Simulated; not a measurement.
**AlC (quartet): inputs that go wrong at distance Al1–C2 = 4.309 Å**

2 inputs are run for AlC (quartet) as typed; the log has to tell whether the result can be used and what must change.

Computed with an electronic-structure code, Gaussian basis. Level: the settings change from run to run.

23 further runs of the same task are left out: 16 that didn't finish, 7 set aside as unsound or not needed.

## Step 1: The geometry

The geometry derives from a PBE0/def2-TZVP stationary point (not a proven minimum). One bond is set to the value named and the two fragments are kept rigid.

2 atoms, charge 0, spin multiplicity 4.

Atoms are counted from 1 here; the program's logs count them from 0.

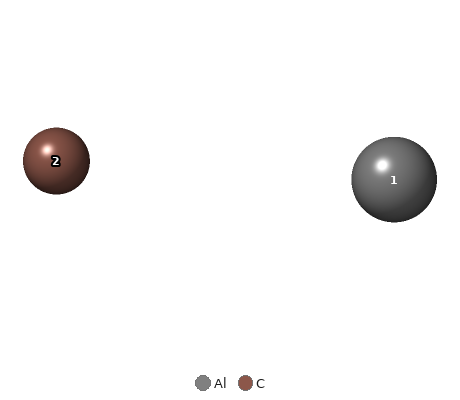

The geometry (aluminium grey, carbon brown); atoms are numbered from 1 in the order of the file.

## Step 2: Attempt 1

File in.yaml:

```yaml
crystal:
  periodic: [false, false, false]
  atoms:
    - {symbol: Al, position_ang: [0.000000, 0.000000, 0.000000]}
    - {symbol: C, position_ang: [0.000000, 0.000000, 4.309000]}
basis:
  gaussian: {orbitals: cc-pVDZ, fitting: {mean_field: def2-universal-jkfit}}
magnetization: {spin_polarized: false, initial_magnetization: 3}
correlation: {method: fic_mrcisd_q_relaxed, electrons: outside_noble_gas, active_space: {window: {electrons: 3, orbitals: 4}, states: [{multiplicity: 4, weights: [1, 1, 1, 1]}]}}
```

Started as:

```
$ dft run in.yaml --threads 1 --pin off --events-out ev --progress --plain --max-ram 2393MiB
```

The log of the run:

```text
Functional definition: HF
  name "HF"
  cite "Fock, Z. Phys. 61, 126 (1930) doi:10.1007/BF01340294"
  parent pbe
  exchange = exact_x
  correlation = 0
203 factors; integrals over basis functions are off by at most 5.2e-2 eV
mean field evaluation 1: about -7604.6165 eV, gradient 1.1e1 eV
mean field evaluation 2: about -7572.2147 eV, gradient 3.6e1 eV
mean field evaluation 4: about -7604.2142 eV, gradient 1.1e1 eV
mean field evaluation 8: about -7607.0783 eV, gradient 2.1e-2 eV
mean field evaluation 16: about -7605.3794 eV, gradient 1.0e1 eV
mean field evaluation 32: about -7607.0315 eV, gradient 1.8e-2 eV
mean field evaluation 64: about -7606.9783 eV, gradient 3.0e-1 eV
mean field evaluation 96: about -7607.0339 eV, gradient 5.9e-3 eV
mean field evaluation 128: about -7604.6794 eV, gradient 8.9e-1 eV
mean field -7607.07833073 eV, -279.5549723915 hartree, gradient 2.3e-6 eV, S^2 3.750000; 22 other end points of the search recorded, 0 dependent functions left out
[... 1 line left out ...]
state -7606.87475868 eV, -279.5474912566 hartree
state -7606.86057223 eV, -279.5469699140 hartree
state -7606.86048506 eV, -279.5469667106 hartree
state -7604.15849001 eV, -279.4476702240 hartree
contracted CI cycle   1: correlation 0.00000000 eV, 0.0000000000 hartree, residual 1.18e1 eV
contracted CI cycle   2: correlation -3.26103877 eV, -0.1198409645 hartree, residual 1.95e0 eV
contracted CI cycle   3: correlation -3.39061034 eV, -0.1246026319 hartree, residual 7.49e-1 eV
contracted CI cycle   4: correlation -3.40430980 eV, -0.1251060776 hartree, residual 3.50e-1 eV
contracted CI cycle   5: correlation -3.40775577 eV, -0.1252327148 hartree, residual 1.13e-1 eV
contracted CI cycle   6: correlation -3.40814600 eV, -0.1252470555 hartree, residual 3.56e-2 eV
contracted CI cycle   7: correlation -3.40818589 eV, -0.1252485213 hartree, residual 1.08e-2 eV
contracted CI cycle   8: correlation -3.40818902 eV, -0.1252486362 hartree, residual 3.07e-3 eV
contracted CI cycle   9: correlation -3.40818927 eV, -0.1252486454 hartree, residual 7.39e-4 eV
contracted CI cycle  10: correlation -3.40818928 eV, -0.1252486460 hartree, residual 3.01e-4 eV
state -7606.87475868 eV, -279.5474912566 hartree; corrected -7610.66148565 eV, -279.6866509058 hartree
contracted CI cycle   1: correlation 0.00000000 eV, 0.0000000000 hartree, residual 1.18e1 eV
contracted CI cycle   2: correlation -3.26078853 eV, -0.1198317683 hartree, residual 1.95e0 eV
contracted CI cycle   3: correlation -3.39234935 eV, -0.1246665394 hartree, residual 7.10e-1 eV
contracted CI cycle   4: correlation -3.40635074 eV, -0.1251810807 hartree, residual 1.96e-1 eV
contracted CI cycle   5: correlation -3.40752149 eV, -0.1252241050 hartree, residual 6.17e-2 eV
contracted CI cycle   6: correlation -3.40763247 eV, -0.1252281836 hartree, residual 1.84e-2 eV
contracted CI cycle   7: correlation -3.40764214 eV, -0.1252285388 hartree, residual 5.72e-3 eV
contracted CI cycle   8: correlation -3.40764297 eV, -0.1252285692 hartree, residual 1.17e-3 eV
contracted CI cycle   9: correlation -3.40764300 eV, -0.1252285705 hartree, residual 3.15e-4 eV
state -7606.86057223 eV, -279.5469699140 hartree; corrected -7610.64658866 eV, -279.6861034517 hartree
contracted CI cycle   1: correlation 0.00000000 eV, 0.0000000000 hartree, residual 1.18e1 eV
contracted CI cycle   2: correlation -3.24688888 eV, -0.1193209655 hartree, residual 1.92e0 eV
contracted CI cycle   3: correlation -3.37585379 eV, -0.1240603387 hartree, residual 6.86e-1 eV
contracted CI cycle   4: correlation -3.38882392 eV, -0.1245369819 hartree, residual 1.92e-1 eV
contracted CI cycle   5: correlation -3.38993976 eV, -0.1245779884 hartree, residual 6.06e-2 eV
contracted CI cycle   6: correlation -3.39005116 eV, -0.1245820821 hartree, residual 1.71e-2 eV
contracted CI cycle   7: correlation -3.39005925 eV, -0.1245823794 hartree, residual 5.63e-3 eV
contracted CI cycle   8: correlation -3.39005997 eV, -0.1245824062 hartree, residual 1.54e-3 eV
[... 253 lines left out ...]
contracted CI cycle 252: correlation 3.97758992 eV, 0.1461737334 hartree, residual 1.75e1 eV
contracted CI cycle 253: correlation -4.59715417 eV, -0.1689422997 hartree, residual 2.73e-1 eV
contracted CI cycle 254: correlation 3.97758992 eV, 0.1461737334 hartree, residual 1.75e1 eV
contracted CI cycle 255: correlation -4.59715417 eV, -0.1689422997 hartree, residual 2.73e-1 eV
contracted CI cycle 256: correlation 3.97758992 eV, 0.1461737334 hartree, residual 1.75e1 eV
contracted CI cycle 257: correlation -4.59715417 eV, -0.1689422997 hartree, residual 2.73e-1 eV
contracted CI cycle 258: correlation 3.97758992 eV, 0.1461737334 hartree, residual 1.75e1 eV
contracted CI cycle 259: correlation -4.59715417 eV, -0.1689422997 hartree, residual 2.73e-1 eV
contracted CI cycle 260: correlation 3.97758992 eV, 0.1461737334 hartree, residual 1.75e1 eV
contracted CI cycle 261: correlation -4.59715417 eV, -0.1689422997 hartree, residual 2.73e-1 eV
contracted CI cycle 262: correlation 3.97758992 eV, 0.1461737334 hartree, residual 1.75e1 eV
contracted CI cycle 263: correlation -4.59715417 eV, -0.1689422997 hartree, residual 2.73e-1 eV
contracted CI cycle 264: correlation 3.97758992 eV, 0.1461737334 hartree, residual 1.75e1 eV
contracted CI cycle 265: correlation -4.59715417 eV, -0.1689422997 hartree, residual 2.73e-1 eV
contracted CI cycle 266: correlation 3.97758992 eV, 0.1461737334 hartree, residual 1.75e1 eV
contracted CI cycle 267: correlation -4.59715417 eV, -0.1689422997 hartree, residual 2.73e-1 eV
contracted CI cycle 268: correlation 3.97758992 eV, 0.1461737334 hartree, residual 1.75e1 eV
contracted CI cycle 269: correlation -4.59715417 eV, -0.1689422997 hartree, residual 2.73e-1 eV
contracted CI cycle 270: correlation 3.97758992 eV, 0.1461737334 hartree, residual 1.75e1 eV
contracted CI cycle 271: correlation -4.59715417 eV, -0.1689422997 hartree, residual 2.73e-1 eV
contracted CI cycle 272: correlation 3.97758992 eV, 0.1461737334 hartree, residual 1.75e1 eV
contracted CI cycle 273: correlation -4.59715417 eV, -0.1689422997 hartree, residual 2.73e-1 eV
contracted CI cycle 274: correlation 3.97758992 eV, 0.1461737334 hartree, residual 1.75e1 eV
contracted CI cycle 275: correlation -4.59715417 eV, -0.1689422997 hartree, residual 2.73e-1 eV
contracted CI cycle 276: correlation 3.97758992 eV, 0.1461737334 hartree, residual 1.75e1 eV
contracted CI cycle 277: correlation -4.59715417 eV, -0.1689422997 hartree, residual 2.73e-1 eV
contracted CI cycle 278: correlation 3.97758992 eV, 0.1461737334 hartree, residual 1.75e1 eV
contracted CI cycle 279: correlation -4.59715417 eV, -0.1689422997 hartree, residual 2.73e-1 eV
contracted CI cycle 280: correlation 3.97758992 eV, 0.1461737334 hartree, residual 1.75e1 eV
contracted CI cycle 281: correlation -4.59715417 eV, -0.1689422997 hartree, residual 2.73e-1 eV
contracted CI cycle 282: correlation 3.97758992 eV, 0.1461737334 hartree, residual 1.75e1 eV
contracted CI cycle 283: correlation -4.59715417 eV, -0.1689422997 hartree, residual 2.73e-1 eV
contracted CI cycle 284: correlation 3.97758992 eV, 0.1461737334 hartree, residual 1.75e1 eV
contracted CI cycle 285: correlation -4.59715417 eV, -0.1689422997 hartree, residual 2.73e-1 eV
contracted CI cycle 286: correlation 3.97758992 eV, 0.1461737334 hartree, residual 1.75e1 eV
contracted CI cycle 287: correlation -4.59715417 eV, -0.1689422997 hartree, residual 2.73e-1 eV
contracted CI cycle 288: correlation 3.97758992 eV, 0.1461737334 hartree, residual 1.75e1 eV
contracted CI cycle 289: correlation -4.59715417 eV, -0.1689422997 hartree, residual 2.73e-1 eV
contracted CI cycle 290: correlation 3.97758992 eV, 0.1461737334 hartree, residual 1.75e1 eV
contracted CI cycle 291: correlation -4.59715417 eV, -0.1689422997 hartree, residual 2.73e-1 eV
contracted CI cycle 292: correlation 3.97758992 eV, 0.1461737334 hartree, residual 1.75e1 eV
contracted CI cycle 293: correlation -4.59715417 eV, -0.1689422997 hartree, residual 2.73e-1 eV
contracted CI cycle 294: correlation 3.97758992 eV, 0.1461737334 hartree, residual 1.75e1 eV
contracted CI cycle 295: correlation -4.59715417 eV, -0.1689422997 hartree, residual 2.73e-1 eV
contracted CI cycle 296: correlation 3.97758992 eV, 0.1461737334 hartree, residual 1.75e1 eV
contracted CI cycle 297: correlation -4.59715417 eV, -0.1689422997 hartree, residual 2.73e-1 eV
contracted CI cycle 298: correlation 3.97758992 eV, 0.1461737334 hartree, residual 1.75e1 eV
contracted CI cycle 299: correlation -4.59715417 eV, -0.1689422997 hartree, residual 2.73e-1 eV
contracted CI cycle 300: correlation 3.97758992 eV, 0.1461737334 hartree, residual 1.75e1 eV
state -7604.15849001 eV, -279.4476702240 hartree; corrected -7596.51765715 eV, -279.1668747958 hartree
WARN: the results are in doubt because the states' residual is 1.7e1 eV, above 1.3e-3 eV
Total energy: -7607.11255093 eV, -279.5562299608 hartree
In doubt: the states' residual is 1.7e1 eV, above 1.3e-3 eV
```

It took 6.5 s on 1 thread of Arm Neoverse N1, shared host.

Diagnosis: The run did not converge.

## Step 3: Attempt 2

File in.yaml:

```yaml
crystal:
  periodic: [false, false, false]
  atoms:
    - {symbol: Al, position_ang: [0.000000, 0.000000, 0.000000]}
    - {symbol: C, position_ang: [0.000000, 0.000000, 4.309000]}
basis:
  gaussian: {orbitals: STO-3G}
magnetization: {spin_polarized: false, initial_magnetization: 3}
hamiltonian: {pseudopotentials: {relativity: scalar}}
correlation: {method: sc_nevpt2, electrons: all}
accuracy: high
```

The command is unchanged.

The log of the run:

```text
Error: this correlation method needs an active space: name one as the reference
```

It took 0.03 s on 1 thread of Arm Neoverse N1, shared host.

What is wrong: The run was refused. This method needs an active space and has none. To mend it, add an active_space block.

## Step 4: Summary

```csv
attempt,level,ended,cause,time
1,"MRCISD+Q(relaxed)(3,4)/cc-pVDZ",not converged,see the log,6.5 s
2,'sc_nevpt2'/STO-3G,refused,this method needs an active space and has none,0.03 s
```

1 not converged, 1 refused.
